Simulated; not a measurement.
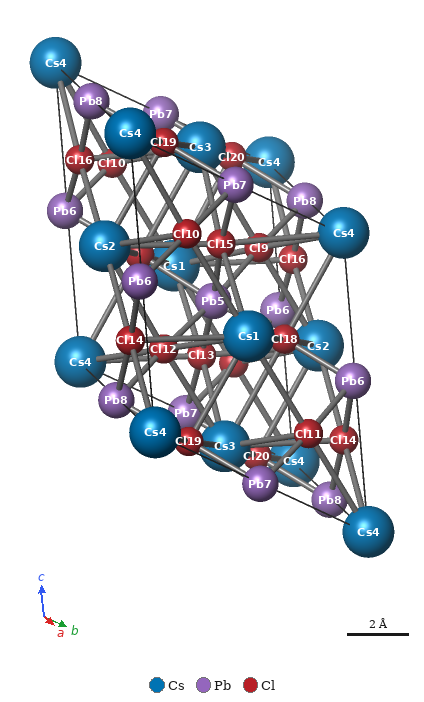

Figure 1. The structure as given in the input (ball-and-stick view of the cell of the calculation, seen slightly off an axis; atoms are numbered from 1 in the order of the input). An atom can appear more than once, as a periodic image.

## Geometry relaxation of CsPbCl3 (part 1 of 3)

System: CsPbCl3 (P1, 20 atoms in the cell).
Method: DFT PBE, scalar-relativistic, plane waves, PAW, no spin polarisation.

The structure derives from a Materials Project entry. It belongs to a series of runs on one base structure; here: the perfect supercell shaken and relaxed. Figures and captions count atoms from 1; the log counts them from 0 in places.

Input file
```yaml
crystal:
  lattice:
    - [-5.7392179967, 5.7392179967, 5.7392179967]
    - [5.7392179967, -5.7392179967, 5.7392179967]
    - [5.7392179967, 5.7392179967, -5.7392179967]
  atoms:
    - { symbol: Cs, position: [0.0003827587, 0.4972114723, 0.4919695516] }
    - { symbol: Cs, position: [0.4988130129, 0.0003421725, 0.5094459723] }
    - { symbol: Cs, position: [0.5003696253, 0.5040357487, 0.0078759648] }
    - { symbol: Cs, position: [0.0022489454, 0.0015321937, 0.0057314449] }
    - { symbol: Pb, position: [0.5069700105, 0.5050138981, 0.4959686095] }
    - { symbol: Pb, position: [-0.0076784828, -0.00902363, 0.5048630957] }
    - { symbol: Pb, position: [-0.0056943075, 0.4966840249, -0.0032072688] }
    - { symbol: Pb, position: [0.4886456725, -0.0021459246, -0.0090239318] }
    - { symbol: Cl, position: [0.5058914154, 0.7499860734, 0.7555063121] }
    - { symbol: Cl, position: [-0.0018964428, 0.2388436005, 0.7481233612] }
    - { symbol: Cl, position: [0.0031956886, 0.7487770825, 0.2507071829] }
    - { symbol: Cl, position: [0.4980916324, 0.2466468763, 0.2473764394] }
    - { symbol: Cl, position: [0.2567488043, 0.5093324172, 0.2562387676] }
    - { symbol: Cl, position: [0.7480127089, 0.0036282987, 0.2540966331] }
    - { symbol: Cl, position: [0.740979912, 0.4865636412, 0.7362470686] }
    - { symbol: Cl, position: [0.2457133883, -0.0020279598, 0.7377684301] }
    - { symbol: Cl, position: [0.2465055987, 0.2517353069, 0.5053784837] }
    - { symbol: Cl, position: [0.7573161295, 0.7536329278, 0.5101354794] }
    - { symbol: Cl, position: [0.7453107179, 0.2485149085, -0.0030709012] }
    - { symbol: Cl, position: [0.2403478518, 0.7433565885, -0.0046571872] }
basis:
  ecutwfc: 420
  xc_grid: 2
kpoints:
  mp_grid: { grid: [2, 2, 2], shift: [0.5, 0.5, 0.5] }
hamiltonian:
  xc: pbe
scf:
  occupations: { method: gaussian, width: 0.02 }
output:
  forces: true
  stress: false
  eigenvalues: true
relax:
  adjacent_minimum: "off"
  f_tol: 0.03
  max_steps: 25
```

Run as:
```bash
dft run input.yaml --threads 8 --pin off --max-ram 16384MiB --backend cpu --events-out ev --progress --plain --runs-dir out
```

Output
```
Engine: dft, aarch64-unknown-linux-gnu
Pseudopotentials: kind: paw
Pseudopotential: Cs, paw, valence charge 9, recommended cutoff 420 eV (normal), Cs.paw
Pseudopotential: Pb, paw, valence charge 14, recommended cutoff 420 eV (normal), Pb.paw
Pseudopotential: Cl, paw, valence charge 7, recommended cutoff 420 eV (normal), Cl.paw
Functional definition: PBE
  parameter kappa = 0.804
  parameter beta = 0.06672455060314922
  exchange = pbe_x(kappa = kappa, mu = beta*pi^2/3)
  correlation = pbe_c(beta = beta)
Crystal: 20 atoms, lattice volume = 756.168 Å³
Basis set: ecut = 420 eV, 14771 PW (Γ), exchange–correlation on 144×144×144 points (8 copies of the dense FFT grid, shifted against one another)
Bands: 108, of which v1, the nominal top of the filled ones, is band 88 counted from 1 (87 counted from 0)
Symmetry: 1 space group operations
Space group: P1 (ITA 1), of the structure as read, at distance tolerance 9.1e-5 Å
k-points: 4 of 8 (time reversal used)
Non-local potential: Cs, projectors of the file, l = 0: 3, l = 1: 2, l = 2: 2, l = 3: 2
Non-local potential: Pb, projectors of the file, l = 0: 2, l = 1: 2, l = 2: 2, l = 3: 2
Non-local potential: Cl, projectors of the file, l = 0: 2, l = 1: 2, l = 2: 2
PAW form: soft (Blöchl's): semilocal exchange-correlation on the pseudo side does not see the compensation charge
PAW one-centre angular grid: Cs, 194 points (default); XC on 64 Gauss nodes
PAW one-centre angular grid: Pb, 590 points (default); XC on 64 Gauss nodes
PAW one-centre angular grid: Cl, 110 points (default); XC on 64 Gauss nodes
Initial density: superposition of atomic densities (neutral atoms: chi_scale 0, normalization atom), corrected by the library's trained network
Initial wavefunctions: pseudopotential atomic-orbital guess
Functional: x = pbe(κ = 0.804, μ = 0.2195149727645171), c = pbe(β = 0.06672455060314922)
SCF iter   1: F=—  HF=-83293.163672 eV  |F-HF|=—  |Δ(HF+E_count)|=         —  Δρ=5.28e-4  dr2=3.53e-3  ethr=1.77e-3  ⟨swp⟩=10.2  Hψ=2184  notcnv=0  defer=9
preconditioner: auto → Resta (q_TF=auto, 2.140 Å⁻¹)  ε∞=2.8  [insulator: Δε(μ)=2.961 eV  Ē_g=13.010 eV  σ=0.020 eV  W_gap=1.00  n_scr=134 (ndim 8)  ℏωp=17.5 eV  f_vac=0.085  D(μ)=0.00/eV (n_scr^D=0)  ε∞_Penn≈2.8]
SCF iter   2: F=—  HF=-83293.159211 eV  |F-HF|=—  |Δ(HF+E_count)|=   4.46e-3  Δρ=2.36e-4  dr2=6.01e-4  ethr=2.01e-6  ⟨swp⟩=3.2  Hψ=1133  notcnv=0  defer=56
SCF iter   3: F=—  HF=-83293.159350 eV  |F-HF|=—  |Δ(HF+E_count)|=   1.40e-4  Δρ=9.85e-5  dr2=7.95e-5  ethr=3.41e-7  ⟨swp⟩=2.0  Hψ=711  notcnv=0  defer=56
iter 4 did not close the SCF: its close was put off for the readings that it lacked (scf_convergence_deferred on its scf_iter line)
SCF iter   4: F=-83293.159441 eV  HF=-83293.159429 eV  |F-HF|=1.21e-5  |Δ(HF+E_count)|=   7.88e-5  Δρ=3.40e-5  dr2=1.21e-5  ethr=4.52e-8  ⟨swp⟩=2.0  Hψ=585  notcnv=0  defer=56
iter 5 did not close the SCF: its close was put off for the readings that it lacked (scf_convergence_deferred on its scf_iter line)
SCF iter   5: F=-83293.159445 eV  HF=-83293.159444 eV  |F-HF|=5.32e-7  |Δ(HF+E_count)|=   1.52e-5  Δρ=6.72e-6  dr2=4.32e-7  ethr=6.90e-9  ⟨swp⟩=2.2  Hψ=629  notcnv=0  defer=56
SCF iter   6: F=-83293.159445 eV  HF=-83293.159445 eV  |F-HF|=1.68e-8  |Δ(HF+E_count)|=   6.49e-7  Δρ=1.26e-6  dr2=1.83e-8  ethr=2.46e-10  ⟨swp⟩=16.5  Hψ=2291  notcnv=0
SCF 1 converged in 6 iterations: F = -83293.159445 eV  dr2 = 1.83e-8
  greatest PAW one-centre occupation: 0.983 electrons in one spin orbital (limit 2), on the Pb atom at site 4 (counted from 0), in its partial waves of l = 2
relax step   1: F+E_penalty+E_count = -83293.15944496 eV  Δ(F+E_penalty+E_count) = +0.000e0 eV  max|allowed force component| = 7.033e-1 eV/Å  Δτ_max = 0.0000 Å  (6 SCF iters, dr2 threshold 2.25e-5 eV, accepted)
Initial density: handed on by an earlier stage of this run
Initial wavefunctions: those handed on with the density
iter 1 solved again at ethr=2.42e-5 eV; its pass at ethr=3.10e-3 eV (dr2=4.25e-2 eV) is discarded
SCF iter   1: F=—  HF=-83293.301950 eV  |F-HF|=—  |Δ(HF+E_count)|=         —  Δρ=1.85e-3  dr2=4.32e-2  ethr=2.42e-5  ⟨swp⟩=2.2  Hψ=1472  notcnv=0  defer=56
preconditioner: auto → Resta (q_TF=auto, 2.140 Å⁻¹)  ε∞=2.8  [insulator: Δε(μ)=2.980 eV  Ē_g=13.012 eV  σ=0.020 eV  W_gap=1.00  n_scr=134 (ndim 8)  ℏωp=17.5 eV  f_vac=0.083  D(μ)=0.00/eV (n_scr^D=0)  ε∞_Penn≈2.8]
SCF iter   2: F=—  HF=-83293.291778 eV  |F-HF|=—  |Δ(HF+E_count)|=   1.02e-2  Δρ=9.90e-4  dr2=9.38e-3  ethr=2.42e-5  ⟨swp⟩=2.0  Hψ=531  notcnv=0  defer=56
SCF iter   3: F=—  HF=-83293.290180 eV  |F-HF|=—  |Δ(HF+E_count)|=   1.60e-3  Δρ=2.49e-4  dr2=1.04e-3  ethr=5.33e-6  ⟨swp⟩=2.0  Hψ=541  notcnv=0  defer=56
SCF iter   4: F=—  HF=-83293.290236 eV  |F-HF|=—  |Δ(HF+E_count)|=   5.60e-5  Δρ=8.51e-5  dr2=7.78e-5  ethr=5.93e-7  ⟨swp⟩=2.0  Hψ=556  notcnv=0  defer=56
SCF iter   5: F=-83293.290280 eV  HF=-83293.290274 eV  |F-HF|=6.63e-6  |Δ(HF+E_count)|=   3.77e-5  Δρ=2.60e-5  dr2=5.04e-6  ethr=1.76e-8  ⟨swp⟩=15.0  Hψ=2376  notcnv=0
SCF 2 converged in 5 iterations: F = -83293.290280 eV  dr2 = 5.04e-6
[... from here on the iterations of each SCF are left out, up to the last one ...]
relax step   2: F+E_penalty+E_count = -83293.29028027 eV  Δ(F+E_penalty+E_count) = -1.308e-1 eV  max|allowed force component| = 1.605e-1 eV/Å  Δτ_max = 0.0757 Å  (5 SCF iters, dr2 threshold 3.09e-5 eV, accepted)
preconditioner: auto → Resta (q_TF=auto, 2.140 Å⁻¹)  ε∞=2.8  [insulator: Δε(μ)=2.992 eV  Ē_g=13.000 eV  σ=0.020 eV  W_gap=1.00  n_scr=134 (ndim 8)  ℏωp=17.5 eV  f_vac=0.083  D(μ)=0.00/eV (n_scr^D=0)  ε∞_Penn≈2.8]
SCF 3 converged in 6 iterations: F = -83293.334946 eV  dr2 = 6.21e-7
relax step   3: F+E_penalty+E_count = -83293.33494583 eV  Δ(F+E_penalty+E_count) = -4.467e-2 eV  max|allowed force component| = 4.329e-2 eV/Å  Δτ_max = 0.1627 Å  (6 SCF iters, dr2 threshold 1.61e-6 eV, accepted)
preconditioner: auto → Resta (q_TF=auto, 2.140 Å⁻¹)  ε∞=2.8  [insulator: Δε(μ)=3.037 eV  Ē_g=12.972 eV  σ=0.020 eV  W_gap=1.00  n_scr=134 (ndim 8)  ℏωp=17.5 eV  f_vac=0.087  D(μ)=0.00/eV (n_scr^D=0)  ε∞_Penn≈2.8]
SCF 4 converged in 7 iterations: F = -83293.398829 eV  dr2 = 3.66e-8
relax step   4: F+E_penalty+E_count = -83293.39882893 eV  Δ(F+E_penalty+E_count) = -6.388e-2 eV  max|allowed force component| = 1.151e-1 eV/Å  Δτ_max = 0.1954 Å  (7 SCF iters, accepted)
preconditioner: auto → Resta (q_TF=auto, 2.140 Å⁻¹)  ε∞=2.8  [insulator: Δε(μ)=3.111 eV  Ē_g=12.931 eV  σ=0.020 eV  W_gap=1.00  n_scr=134 (ndim 8)  ℏωp=17.5 eV  f_vac=0.096  D(μ)=0.00/eV (n_scr^D=0)  ε∞_Penn≈2.8]
SCF 5 converged in 6 iterations: F = -83293.449060 eV  dr2 = 5.32e-7
relax step   5: F+E_penalty+E_count = -83293.44905970 eV  Δ(F+E_penalty+E_count) = -5.023e-2 eV  max|allowed force component| = 1.346e-1 eV/Å  Δτ_max = 0.1965 Å  (6 SCF iters, dr2 threshold 9.64e-7 eV, accepted)
preconditioner: auto → Resta (q_TF=auto, 2.140 Å⁻¹)  ε∞=2.8  [insulator: Δε(μ)=3.120 eV  Ē_g=12.925 eV  σ=0.020 eV  W_gap=1.00  n_scr=134 (ndim 8)  ℏωp=17.5 eV  f_vac=0.101  D(μ)=0.00/eV (n_scr^D=0)  ε∞_Penn≈2.8]
SCF 6 converged in 5 iterations: F = -83293.481624 eV  dr2 = 5.46e-6
relax step   6: F+E_penalty+E_count = -83293.48162381 eV  Δ(F+E_penalty+E_count) = -3.256e-2 eV  max|allowed force component| = 1.630e-2 eV/Å  Δτ_max = 0.1269 Å  (5 SCF iters, dr2 threshold 1.81e-5 eV, accepted)
preconditioner: auto → Resta (q_TF=auto, 2.140 Å⁻¹)  ε∞=2.8  [insulator: Δε(μ)=3.120 eV  Ē_g=12.924 eV  σ=0.020 eV  W_gap=1.00  n_scr=134 (ndim 8)  ℏωp=17.5 eV  f_vac=0.101  D(μ)=0.00/eV (n_scr^D=0)  ε∞_Penn≈2.8]
SCF 7 converged in 4 iterations: F = -83293.481625 eV  dr2 = 8.01e-9
relax step   7: F+E_penalty+E_count = -83293.48162525 eV  Δ(F+E_penalty+E_count) = -1.440e-6 eV  max|allowed force component| = 1.615e-2 eV/Å  Δτ_max = 0.0000 Å  (4 SCF iters, accepted)
preconditioner: auto → Resta (q_TF=auto, 2.140 Å⁻¹)  ε∞=2.8  [insulator: Δε(μ)=3.122 eV  Ē_g=12.925 eV  σ=0.020 eV  W_gap=1.00  n_scr=134 (ndim 8)  ℏωp=17.5 eV  f_vac=0.102  D(μ)=0.00/eV (n_scr^D=0)  ε∞_Penn≈2.8]
SCF 8 converged in 6 iterations: F = -83293.483120 eV  dr2 = 4.36e-8
relax step   8: F+E_penalty+E_count = -83293.48311995 eV  Δ(F+E_penalty+E_count) = -1.495e-3 eV  max|allowed force component| = 1.672e-2 eV/Å  Δτ_max = 0.0349 Å  (6 SCF iters, accepted)
preconditioner: auto → Resta (q_TF=auto, 2.140 Å⁻¹)  ε∞=2.8  [insulator: Δε(μ)=3.124 eV  Ē_g=12.922 eV  σ=0.020 eV  W_gap=1.00  n_scr=134 (ndim 8)  ℏωp=17.5 eV  f_vac=0.102  D(μ)=0.00/eV (n_scr^D=0)  ε∞_Penn≈2.8]
SCF 9 converged in 6 iterations: F = -83293.484513 eV  dr2 = 3.29e-8
relax step   9: F+E_penalty+E_count = -83293.48451281 eV  Δ(F+E_penalty+E_count) = -1.393e-3 eV  max|allowed force component| = 2.340e-2 eV/Å  Δτ_max = 0.0434 Å  (6 SCF iters, accepted)
preconditioner: auto → Resta (q_TF=auto, 2.140 Å⁻¹)  ε∞=2.8  [insulator: Δε(μ)=3.134 eV  Ē_g=12.918 eV  σ=0.020 eV  W_gap=1.00  n_scr=134 (ndim 8)  ℏωp=17.5 eV  f_vac=0.104  D(μ)=0.00/eV (n_scr^D=0)  ε∞_Penn≈2.8]
SCF 10 converged in 7 iterations: F = -83293.491614 eV  dr2 = 3.74e-8
relax step  10: F+E_penalty+E_count = -83293.49161378 eV  Δ(F+E_penalty+E_count) = -7.101e-3 eV  max|allowed force component| = 4.598e-2 eV/Å  Δτ_max = 0.1983 Å  (7 SCF iters, accepted)
preconditioner: auto → Resta (q_TF=auto, 2.140 Å⁻¹)  ε∞=2.8  [insulator: Δε(μ)=3.147 eV  Ē_g=12.913 eV  σ=0.020 eV  W_gap=1.00  n_scr=134 (ndim 8)  ℏωp=17.5 eV  f_vac=0.107  D(μ)=0.00/eV (n_scr^D=0)  ε∞_Penn≈2.8]
SCF 11 converged in 6 iterations: F = -83293.499766 eV  dr2 = 7.15e-7
relax step  11: F+E_penalty+E_count = -83293.49976624 eV  Δ(F+E_penalty+E_count) = -8.152e-3 eV  max|allowed force component| = 4.095e-2 eV/Å  Δτ_max = 0.1944 Å  (6 SCF iters, dr2 threshold 2.11e-6 eV, accepted)
preconditioner: auto → Resta (q_TF=auto, 2.140 Å⁻¹)  ε∞=2.8  [insulator: Δε(μ)=3.156 eV  Ē_g=12.912 eV  σ=0.020 eV  W_gap=1.00  n_scr=134 (ndim 8)  ℏωp=17.5 eV  f_vac=0.111  D(μ)=0.00/eV (n_scr^D=0)  ε∞_Penn≈2.8]
SCF 12 converged in 6 iterations: F = -83293.508449 eV  dr2 = 6.78e-7
relax step  12: F+E_penalty+E_count = -83293.50844858 eV  Δ(F+E_penalty+E_count) = -8.682e-3 eV  max|allowed force component| = 3.717e-2 eV/Å  Δτ_max = 0.1905 Å  (6 SCF iters, dr2 threshold 1.33e-6 eV, accepted)
preconditioner: auto → Resta (q_TF=auto, 2.140 Å⁻¹)  ε∞=2.8  [insulator: Δε(μ)=3.160 eV  Ē_g=12.907 eV  σ=0.020 eV  W_gap=1.00  n_scr=134 (ndim 8)  ℏωp=17.5 eV  f_vac=0.112  D(μ)=0.00/eV (n_scr^D=0)  ε∞_Penn≈2.8]
SCF 13 converged in 6 iterations: F = -83293.510692 eV  dr2 = 1.40e-7
relax step  13: F+E_penalty+E_count = -83293.51069238 eV  Δ(F+E_penalty+E_count) = -2.244e-3 eV  max|allowed force component| = 6.583e-2 eV/Å  Δτ_max = 0.0826 Å  (6 SCF iters, dr2 threshold 1.10e-6 eV, accepted)
preconditioner: auto → Resta (q_TF=auto, 2.140 Å⁻¹)  ε∞=2.8  [insulator: Δε(μ)=3.164 eV  Ē_g=12.908 eV  σ=0.020 eV  W_gap=1.00  n_scr=134 (ndim 8)  ℏωp=17.5 eV  f_vac=0.113  D(μ)=0.00/eV (n_scr^D=0)  ε∞_Penn≈2.8]
SCF 14 converged in 5 iterations: F = -83293.513225 eV  dr2 = 7.96e-7
relax step  14: F+E_penalty+E_count = -83293.51322513 eV  Δ(F+E_penalty+E_count) = -2.533e-3 eV  max|allowed force component| = 5.699e-3 eV/Å  Δτ_max = 0.0557 Å  (5 SCF iters, dr2 threshold 3.57e-6 eV, accepted)
iter 1 solved again at ethr=4.54e-10 eV; its pass at ethr=3.10e-3 eV (dr2=7.99e-7 eV) is discarded
SCF iter   1: F=—  HF=-83293.513230 eV  |F-HF|=—  |Δ(HF+E_count)|=         —  Δρ=8.90e-6  dr2=7.99e-7  ethr=4.54e-10  ⟨swp⟩=1.0  Hψ=1032  notcnv=0
preconditioner: auto → Resta (q_TF=auto, 2.140 Å⁻¹)  ε∞=2.8  [insulator: Δε(μ)=3.165 eV  Ē_g=12.905 eV  σ=0.020 eV  W_gap=1.00  n_scr=134 (ndim 8)  ℏωp=17.5 eV  f_vac=0.113  D(μ)=0.00/eV (n_scr^D=0)  ε∞_Penn≈2.8]
SCF iter   2: F=—  HF=-83293.513225 eV  |F-HF|=—  |Δ(HF+E_count)|=   4.89e-6  Δρ=5.03e-6  dr2=2.85e-7  ethr=4.54e-10  ⟨swp⟩=2.0  Hψ=579  notcnv=0
SCF iter   3: F=-83293.513225 eV  HF=-83293.513225 eV  |F-HF|=3.19e-8  |Δ(HF+E_count)|=   4.50e-7  Δρ=1.61e-6  dr2=4.28e-8  ethr=5.68e-11  ⟨swp⟩=3.8  Hψ=1695  notcnv=0
SCF 15 converged in 3 iterations: F = -83293.513225 eV  dr2 = 4.28e-8
relax step  15: F+E_penalty+E_count = -83293.51322537 eV  Δ(F+E_penalty+E_count) = -2.456e-7 eV  max|allowed force component| = 5.462e-3 eV/Å  Δτ_max = 0.0000 Å  (3 SCF iters, accepted)
```

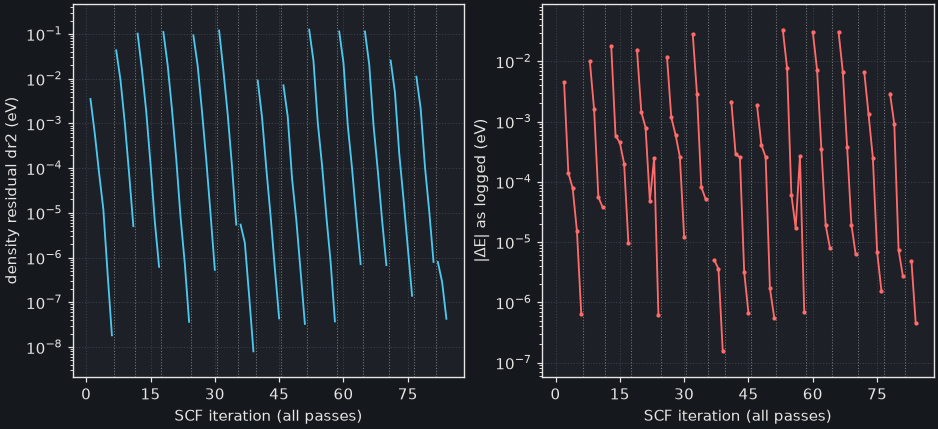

Figure 2. Convergence of the self-consistent field: density residual dr2 and size of the energy change against the SCF iteration. The dotted lines part the SCF passes of the relaxation: geometry steps, rejected trials and re-solves on a re-selected basis. The 15 passes take 3 to 7 iterations each, 84 in all.

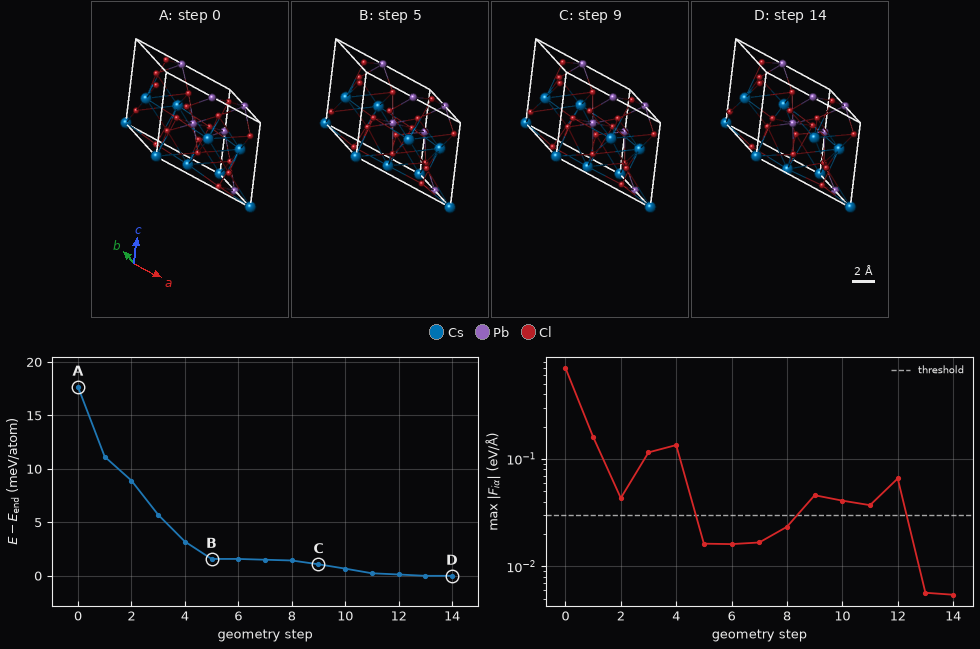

Figure 3. Frames of the relaxation (ball-and-stick view of the cell of the calculation, seen slightly off an axis) above the curves, on which the letters mark them (the first geometry is step 0 here and step 1 in the log).

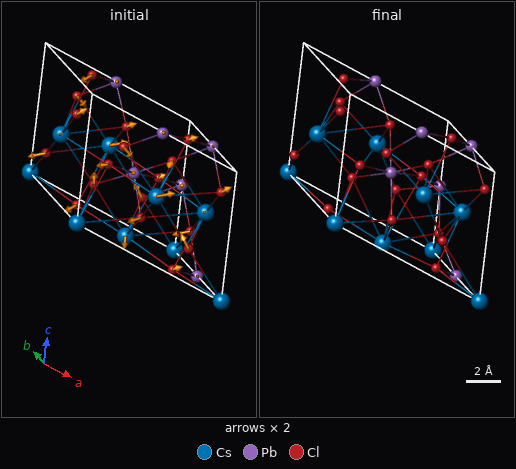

Figure 4. Before (left) and after (right) the relaxation, at one scale (ball-and-stick view of the cell of the calculation, seen slightly off an axis). The orange arrows give the displacements, magnified 2 times. The largest move is that of Cs2, 0.66 Å. By element the largest moves are Cs 0.66 Å, Cl 0.62 Å, Pb 0.13 Å. The cell doesn't change. Distances before and after: Cs2–Cl11 4.024 → 5.097 Å, Cs2–Cl12 4.127 → 5.102 Å, Cs2–Cl17 4.088 → 5.029 Å, Cs2–Cl20 4.173 → 5.069 Å. Among the angles that change: Pb7–Cl20–Pb8 179.0° → 157.1°, Cs2–Cl14–Pb8 91.3° → 112.1°, Pb5–Cl13–Pb7 177.0° → 156.6°. The space group (tolerance 0.01 Å) goes from P1 (No. 1) to Cm (No. 8). After 14 geometry steps the energy has fallen by 17.7 meV per atom. Largest force component: 0.7 eV/Å at the start, 0.0055 eV/Å at the end. (Atoms are counted from 1 in the order of the input.)

Time and hardware: the PBE relaxation behind this (20 atoms in its input) took 92 s of wall time on 8 threads of Arm Neoverse V2, with a peak memory of 1.9 GiB. The host was shared, so the time is rough. The program was a development build.
